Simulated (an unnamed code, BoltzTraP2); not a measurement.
## Strain and the band edges of CdCl2

Aim: how do the band edges of CdCl2 move and split under small strains? The cell was relaxed beforehand at this level; its volume lies 1.2 % over that of the starting entry.

Method: DFT PBEsol, scalar-relativistic, plane waves, PAW, in the unnamed code.

## 1. Starting point

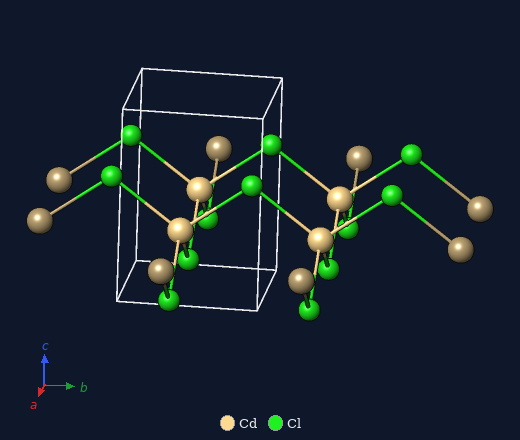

The starting structure, seen slightly off an axis (cadmium orange, chlorine green). 2×2×1 cells are drawn. Some periodic images of atoms are drawn too.

As a file:

```cif
data_structure
_symmetry_space_group_name_H-M 'P-4m2'
_symmetry_Int_Tables_number 115
_cell_length_a 3.9863
_cell_length_b 3.9863
_cell_length_c 5.6575
_cell_angle_alpha 90.000
_cell_angle_beta 90.000
_cell_angle_gamma 90.000
_cell_volume 89.90
loop_
_atom_site_label
_atom_site_type_symbol
_atom_site_symmetry_multiplicity
_atom_site_Wyckoff_symbol
_atom_site_fract_x
_atom_site_fract_y
_atom_site_fract_z
_atom_site_occupancy
Cd1 Cd 1 c 0.50000 0.50000 0.50000 1
Cl1 Cl 2 g 0.00000 0.50000 0.24235 1
```

## 2. Tight relaxation

The runs that follow take small differences, which need a base closer to rest than an ordinary relaxation gives.

File input.yaml:

```yaml
crystal:
  lattice:
    - [3.9862648113, 0.0, 0.0]
    - [0.0, 3.9862648113, 0.0]
    - [0.0, 0.0, 5.6575248077]
  atoms:
    - { symbol: Cd, position: [0.5, 0.5, 0.5] }
    - { symbol: Cl, position: [0.0, 0.5, 0.2423533279] }
    - { symbol: Cl, position: [0.5, 0.0, 0.7576466721] }
kpoints:
  mp_grid: { grid: [6, 6, 4] }
hamiltonian:
  xc: pbesol
scf:
  occupations: { method: fixed }
output:
  forces: true
  stress: true
  eigenvalues: true
relax:
  adjacent_minimum: "off"
  f_tol: 0.001
  max_steps: 60
  cell: { stress_tol: 0.01 }
```

Run with:

```bash
> dft run input.yaml --threads 2 --pin off --max-ram 5120MiB --backend cpu --events-out ev --progress --plain --runs-dir out
```

Numbers of over 12 decimals in the logs are rounded to 6 here.

What it wrote:

```text
Engine: dft, aarch64-unknown-linux-gnu
Pseudopotentials: kind: paw
Pseudopotential: Cd, paw, valence charge 20, recommended cutoff 420 eV (normal), Cd.paw
Pseudopotential: Cl, paw, valence charge 7, recommended cutoff 420 eV (normal), Cl.paw
Functional definition: PBEsol
  exchange = pbesol_x
  correlation = pbesol_c
Crystal: 3 atoms, lattice volume = 89.900 Å³
[...]
F+E_penalty+E_count = -10308.68689419 eV   max|allowed force component| = 2.680e-4 eV/Å   (the final SCF, on the basis selected at the relaxed cell)
  cell:  # Å, volume = 89.8998 Å³
    - [3.9862648113, 0.0, 0.0]
    - [0.0, 3.9862648113, 0.0]
    - [0.0, 0.0, 5.6575248077]
  atoms:
    - { symbol: Cd, position: [0.500000, 0.500000, 0.5] }
    - { symbol: Cl, position: [0.0, 0.500000, 0.2423533279] }
    - { symbol: Cl, position: [0.500000, 0.0, 0.757647] }
[key lines of the parts left out:]
SCF converged after 6 iterations
Free energy (F): -10308.686894 eV
Fermi energy:    1.894968 eV
P = ⅓ Tr σ = 0.0011 GPa (0.011 kbar)
```

Run time: 5.5 s. Hardware: 2 threads of Arm Neoverse V2, shared host; peak memory 0.38 GiB; 11 s of CPU time.

Little changed from the start: no atom moved by 0.005 Å and no cell edge by 0.1 %.

Numbers from this step:

```yaml
free_energy: -10308.6869 eV
pressure: 0.001121 GPa
energy_per_atom: -3436.2290 eV
volume_per_atom: 29.97 Å³
vbm_k: 0, 0, 0
cbm_k: 0, 0, 0
gap_on_the_ground_state_mesh: 3.123 eV
direct_gap_on_the_ground_state_mesh: 3.123 eV
```

## 3. Curvature at the band edges

The curvature is taken from levels at small steps around each extremum, in 13 directions and at two step lengths.

input.yaml, the sections that differ from step 2:

```yaml
scf:
  occupations: { method: gaussian, width: 0.01 }
  n_extra_bands: 9
output:
  eigenvalues: true
  eigenstates:
    kpoints:
      - [0.0, 0.0, 0.0]
      - [0.00507547, 0.0, 0.0]
      - [0.0, 0.00507547, 0.0]
      - [0.0, 0.0, 0.007203384]
      - [0.003588899, 0.003588899, 0.0]
      - [0.003588899, -0.003588899, 0.0]
      - [0.003588899, 0.0, 0.005093562]
      - [0.003588899, 0.0, -0.005093562]
      [... 98 more points cut here ...]
checkpoint:
  read: start.run
  write: ck
  compress: false
  write_wavefunctions: false
  write_every: 100000
# crystal, kpoints, hamiltonian: as in step 2
# relax: removed
```

What it wrote:

```text
Warning: checkpoint.read: basis.xc_grid differs: saved 2, current 1 (points along each axis for each point of the dense box; where the key is left out runs that use forces, runs that use the stress, dielectric runs by a finite field, finite-displacement phonons, runs of phonons.displacement_patterns under a GGA or a meta-GGA, phonons by method: dfpt, dielectric runs by the response, runs on support functions, runs on [...]
[...]
--- Band table (eV; the first three rows and the last of 30) ---
  k-point 0: bands = [... 13 lower, 0.6827, 1.7909, 1.8950, 1.8950, 5.0178, 7.8684, 10.2531, 11.4923, ... 5 higher]
  k-point 1: bands = [... 13 lower, 0.7700, 1.4412, 1.7926, 1.7926, 5.5732, 7.8904, 10.4904, 11.6144, ... 5 higher]
  k-point 2: bands = [... 13 lower, 0.8785, 1.1017, 1.6692, 1.6692, 6.2140, 7.7666, 10.9974, 11.5659, ... 5 higher]
  k-point 29: bands = [... 13 lower, 0.5192, 0.5192, 0.8181, 1.0718, 8.1380, 9.2112, 9.2112, 11.8669, ... 5 higher]
[key lines of the parts left out:]
SCF converged after 3 iterations
Free energy (F): -10308.686918 eV
Fermi energy:    3.456404 eV
```

It took 10 s on 2 threads; peak memory 0.37 GiB; 21 s of CPU time.

Numbers from this step:

```
gap                             : 3.123 eV
least direct gap at the extrema : 3.123 eV
```

Principal masses from central differences at 0.008 and 0.03 1/Å; none where several bands meet, where no mass tensor could be fitted or where the gap at the point is too small for a parabola. Band extrema:

```tsv
band	point	k1	k2	k3	valleys in the zone	degeneracy	E - E_VBM (eV)	direct gap there (eV)	m1 (m_e)	m2 (m_e)	m3 (m_e)	DOS mass of one valley (m_e)	conductivity mass (m_e)	non-parabolicity (1/eV)
conduction	Γ	0	0	0	1	1	3.123	3.123	0.389	0.389	0.43	0.402	0.402	-
valence	Γ	0	0	0	1	2	0	3.123	-	-	-	-	-	-
```

The refined gap is 3.123 eV, within a few meV of the value on the ground-state mesh.

## 4. Strained cell: uniform, +0.5 %

Uniform scaling of the cell gives the volume potentials and the stiffness against it.

The cell differs from the one that the last finished run ended in (a 3.986 → 4.006 Å, b 3.986 → 4.006 Å, c 5.658 → 5.686 Å).

File input.yaml:

```yaml
crystal:
  lattice:
    - [4.0061961354, 0.0, 0.0]
    - [0.0, 4.0061961354, 0.0]
    - [0.0, 0.0, 5.6858124317]
  atoms:
    - { symbol: Cd, position: [0.5, 0.5, 0.5] }
    - { symbol: Cl, position: [0.0, 0.5, 0.2423533279] }
    - { symbol: Cl, position: [0.5, 0.0, 0.7576466721] }
kpoints:
  mp_grid: { grid: [6, 6, 4] }
hamiltonian:
  xc: pbesol
scf:
  occupations: { method: gaussian, width: 0.01 }
  n_extra_bands: 7
output:
  forces: true
  stress: true
  eigenvalues: true
  eigenstates: { kpoints: [[0.0, 0.0, 0.0], [0.0, 0.0, 0.0]] }
  write_potential: true
  volumetric_format: npy
relax:
  adjacent_minimum: "off"
  f_tol: 0.002
  max_steps: 30
```

What it wrote:

```text
[...]
k-point 29: bands = [... 13 lower, 0.3910, 0.3910, 0.7151, 0.9249, 7.9808, 9.0685, 9.0685, 11.7391, ... 3 higher]
--- Relaxed structure (3 steps of the walk, 3 accepted, 0 SCFs on fresh bases) ---
  F+E_penalty+E_count = -10308.68639220 eV   max|allowed force component| = 3.679e-5 eV/Å
  atoms:
    - { symbol: Cd, position: [0.500000, 0.500000, 0.5] }
    - { symbol: Cl, position: [-1.2197803746299193e-19, 0.500000, 0.245450] }
    - { symbol: Cl, position: [0.500000, 0, 0.754550] }
[key lines of the parts left out:]
SCF converged after 4 iterations
Free energy (F): -10308.686392 eV
Fermi energy:    3.307046 eV
P = ⅓ Tr σ = -0.1195 GPa (-1.195 kbar)
```

It took 8.2 s on 2 threads; peak memory 0.39 GiB; 16 s of CPU time.

Relaxation path:

```tsv
step	energy less that of the first step (eV)	largest force component (eV/Å)
1	0.0000	0.1020
2	-0.0018	0.0082
3	-0.0018	0.0000
```

The run keeps the 8 symmetry operations that it works with, so distortions that break them were not tested.

The atoms that moved most (Å):

```tsv
atom	dx	dy	dz	length
Cl2	0.000	0.000	0.018	0.018
Cl3	0.000	0.000	-0.018	0.018
```

Final coordinates:

```xyz
3
Lattice="4.0062 0.0000 0.0000 0.0000 4.0062 0.0000 0.0000 0.0000 5.6858" Properties=species:S:1:pos:R:3 pbc="T T T"
Cd    2.0031    2.0031    2.8429
Cl    0.0000    2.0031    1.3956
Cl    2.0031    0.0000    4.2902
```

From the run's Fermi level; bands 1 to 17 are filled. Levels at the listed points:

```tsv
k1	k2	k3	band 15 (eV)	band 16 (eV)	band 17 (eV)	band 18 (eV)	band 19 (eV)	band 20 (eV)
0	0	0	-1.656	-1.571	-1.571	1.571	4.402	6.777
0	0	0	-1.656	-1.571	-1.571	1.571	4.402	6.777
```

The pressure is -0.12 GPa.

First to last step the energy falls by 0.002 eV; the largest move, 0.018 Å, is that of Cl2 and 1 other atom alike.

## 5. Strained cell: uniform, -0.5 %

The opposite sign, so that central differences cancel the even orders.

The cell differs from the one that the last finished run ended in (a 4.006 → 3.966 Å, b 4.006 → 3.966 Å, c 5.686 → 5.629 Å).

Changes to input.yaml since step 4:

```diff
@@ -2,5 +2,5 @@
   lattice:
-    - [4.0061961354, 0.0, 0.0]
-    - [0.0, 4.0061961354, 0.0]
-    - [0.0, 0.0, 5.6858124317]
+    - [3.9663334872, 0.0, 0.0]
+    - [0.0, 3.9663334872, 0.0]
+    - [0.0, 0.0, 5.6292371837]
   atoms:
```

What it wrote:

```text
[...]
Crystal: 3 atoms, lattice volume = 88.558 Å³
Basis set: ecut = 420 eV, 1731 PW (Γ), exchange–correlation on 54×54×80 points (8 copies of the dense FFT grid, shifted against one another)
Bands: 24, of which v1, the nominal top of the filled ones, is band 17 counted from 1 (16 counted from 0)
Symmetry: 8 space group operations
[...]
k-point 29: bands = [... 13 lower, 0.6499, 0.6499, 0.9225, 1.2223, 8.3008, 9.3581, 9.3581, 11.9990, ... 3 higher]
--- Relaxed structure (4 steps of the walk, 4 accepted, 0 SCFs on fresh bases) ---
  F+E_penalty+E_count = -10308.68632793 eV   max|allowed force component| = 3.450e-5 eV/Å
  atoms:
    - { symbol: Cd, position: [0.500000, 0.500000, 0.5] }
    - { symbol: Cl, position: [1.2077710236234777e-19, 0.500000, 0.239287] }
    - { symbol: Cl, position: [0.500000, 0, 0.760713] }
[key lines of the parts left out:]
SCF converged after 4 iterations
Free energy (F): -10308.686328 eV
Fermi energy:    3.609301 eV
P = ⅓ Tr σ = 0.1370 GPa (1.370 kbar)
```

Wall time 11 s (2 threads); peak memory 0.39 GiB.

The steps of the relaxation:

```tsv
step	energy less that of the first step (eV)	largest force component (eV/Å)
1	0.0000	0.1068
2	-0.0018	0.0038
3	-0.0018	0.0038
4	-0.0018	0.0000
```

The run keeps the 8 symmetry operations that it works with, so distortions that break them were not tested.

The atoms that moved most (Å):

```tsv
atom	dx	dy	dz	length
Cl3	0.000	0.000	0.017	0.017
Cl2	0.000	0.000	-0.017	0.017
```

Final coordinates:

```xyz
3
Lattice="3.9663 0.0000 0.0000 0.0000 3.9663 0.0000 0.0000 0.0000 5.6292" Properties=species:S:1:pos:R:3 pbc="T T T"
Cd    1.9832    1.9832    2.8146
Cl    0.0000    1.9832    1.3470
Cl    1.9832    0.0000    4.2822
```

From the run's Fermi level; bands 1 to 17 are filled. Levels at the listed points:

```tsv
k1	k2	k3	band 15 (eV)	band 16 (eV)	band 17 (eV)	band 18 (eV)	band 19 (eV)	band 20 (eV)
0	0	0	-1.676	-1.552	-1.552	1.552	4.423	6.814
0	0	0	-1.676	-1.552	-1.552	1.552	4.423	6.814
```

The pressure is 0.14 GPa.

From the first step to the last the energy fell by 0.002 eV, and the largest move was 0.017 Å (Cl3 and 1 other atom alike).

## 6. Strained cell: along x, +0.5 %

A stretch along x gives the potentials and stresses for that axis.

The cell differs from the one that the last finished run ended in (a 3.966 → 4.006 Å, b 3.966 → 3.986 Å, c 5.629 → 5.658 Å).

Changes to input.yaml since step 5:

```diff
@@ -2,5 +2,5 @@
   lattice:
-    - [3.9663334872, 0.0, 0.0]
-    - [0.0, 3.9663334872, 0.0]
-    - [0.0, 0.0, 5.6292371837]
+    - [4.0061961354, 0.0, 0.0]
+    - [0.0, 3.9862648113, 0.0]
+    - [0.0, 0.0, 5.6575248077]
   atoms:
```

What it wrote:

```text
[...]
Crystal: 3 atoms, lattice volume = 90.349 Å³
Basis set: ecut = 420 eV, 1779 PW (Γ), exchange–correlation on 54×54×80 points (8 copies of the dense FFT grid, shifted against one another)
Bands: 24, of which v1, the nominal top of the filled ones, is band 17 counted from 1 (16 counted from 0)
Symmetry: 4 space group operations
[...]
k-point 47: bands = [... 13 lower, 0.4714, 0.4803, 0.7851, 1.0255, 8.0860, 9.1515, 9.1916, 11.8285, ... 3 higher]
--- Relaxed structure (3 steps of the walk, 3 accepted, 0 SCFs on fresh bases) ---
  F+E_penalty+E_count = -10308.68668930 eV   max|allowed force component| = 1.436e-3 eV/Å
  atoms:
    - { symbol: Cd, position: [0.500000, 0.500000, 0.499329] }
    - { symbol: Cl, position: [0.0, 0.500000, 0.243643] }
    - { symbol: Cl, position: [0.500000, 0.0, 0.757029] }
[key lines of the parts left out:]
SCF converged after 5 iterations
Free energy (F): -10308.686689 eV
Fermi energy:    3.406900 eV
P = ⅓ Tr σ = -0.0506 GPa (-0.506 kbar)
```

Run time: 13 s. Hardware: 2 threads; peak memory 0.42 GiB; 26 s of CPU time.

The steps of the relaxation:

```tsv
step	energy less that of the first step (eV)	largest force component (eV/Å)
1	0.0000	0.0550
2	-0.0003	0.0116
3	-0.0003	0.0014
```

Forces are held to the 4 operations that the run works with; a distortion that breaks them can't arise in this run.

Final coordinates:

```xyz
3
Lattice="4.0062 0.0000 0.0000 0.0000 3.9863 0.0000 0.0000 0.0000 5.6575" Properties=species:S:1:pos:R:3 pbc="T T T"
Cd    2.0031    1.9931    2.8250
Cl    0.0000    1.9931    1.3784
Cl    2.0031    0.0000    4.2829
```

From the run's Fermi level; bands 1 to 17 are filled. Levels at the listed points:

```tsv
k1	k2	k3	band 15 (eV)	band 16 (eV)	band 17 (eV)	band 18 (eV)	band 19 (eV)	band 20 (eV)
0	0	0	-1.66	-1.571	-1.561	1.561	4.405	6.782
0	0	0	-1.66	-1.571	-1.561	1.561	4.405	6.782
```

## 7. Strained cell: along x, -0.5 %

The same strain reversed: the difference of the two runs gives the linear term.

The cell differs from the one that the last finished run ended in (a 4.006 → 3.966 Å).

Changes to input.yaml since step 6:

```diff
@@ -2,3 +2,3 @@
   lattice:
-    - [4.0061961354, 0.0, 0.0]
+    - [3.9663334872, 0.0, 0.0]
     - [0.0, 3.9862648113, 0.0]
```

What it wrote:

```text
[...]
Crystal: 3 atoms, lattice volume = 89.450 Å³
Basis set: ecut = 420 eV, 1755 PW (Γ), exchange–correlation on 54×54×80 points (8 copies of the dense FFT grid, shifted against one another)
Bands: 24, of which v1, the nominal top of the filled ones, is band 17 counted from 1 (16 counted from 0)
Symmetry: 4 space group operations
[...]
k-point 47: bands = [... 13 lower, 0.5591, 0.5673, 0.8510, 1.1188, 8.1910, 9.2307, 9.2718, 11.9060, ... 3 higher]
--- Relaxed structure (3 steps of the walk, 3 accepted, 0 SCFs on fresh bases) ---
  F+E_penalty+E_count = -10308.68667371 eV   max|allowed force component| = 1.243e-3 eV/Å
  atoms:
    - { symbol: Cd, position: [0.5, 0.500000, 0.500673] }
    - { symbol: Cl, position: [0.0, 0.500000, 0.241088] }
    - { symbol: Cl, position: [0.5, 0, 0.758239] }
[key lines of the parts left out:]
SCF converged after 5 iterations
Free energy (F): -10308.686674 eV
Fermi energy:    3.511075 eV
P = ⅓ Tr σ = 0.0563 GPa (0.563 kbar)
```

Run time: 13 s. Hardware: 2 threads; peak memory 0.42 GiB.

The steps of the relaxation:

```tsv
step	energy less that of the first step (eV)	largest force component (eV/Å)
1	0.0000	0.0568
2	-0.0003	0.0132
3	-0.0003	0.0012
```

Forces are held to the 4 operations that the run works with; a distortion that breaks them can't arise in this run.

Final coordinates:

```xyz
3
Lattice="3.9663 0.0000 0.0000 0.0000 3.9863 0.0000 0.0000 0.0000 5.6575" Properties=species:S:1:pos:R:3 pbc="T T T"
Cd    1.9832    1.9931    2.8326
Cl    0.0000    1.9931    1.3640
Cl    1.9832    0.0000    4.2898
```

From the run's Fermi level; bands 1 to 17 are filled. Levels at the listed points:

```tsv
k1	k2	k3	band 15 (eV)	band 16 (eV)	band 17 (eV)	band 18 (eV)	band 19 (eV)	band 20 (eV)
0	0	0	-1.676	-1.567	-1.557	1.557	4.415	6.806
0	0	0	-1.676	-1.567	-1.557	1.557	4.415	6.806
```

[end of part 1 of 2]

[Launcher and loader lines and one remark on files are left out of these logs.]

[Logs are printed without paths, hosts, clocks, repeated set-up lines and the standing remarks that a program may print on its own settings, such as how far it seeks lower states.]

[Hosts, paths, dates, database ids (printed as entryN), source tags and the programs' standing remarks are cut or masked in the printed files.]
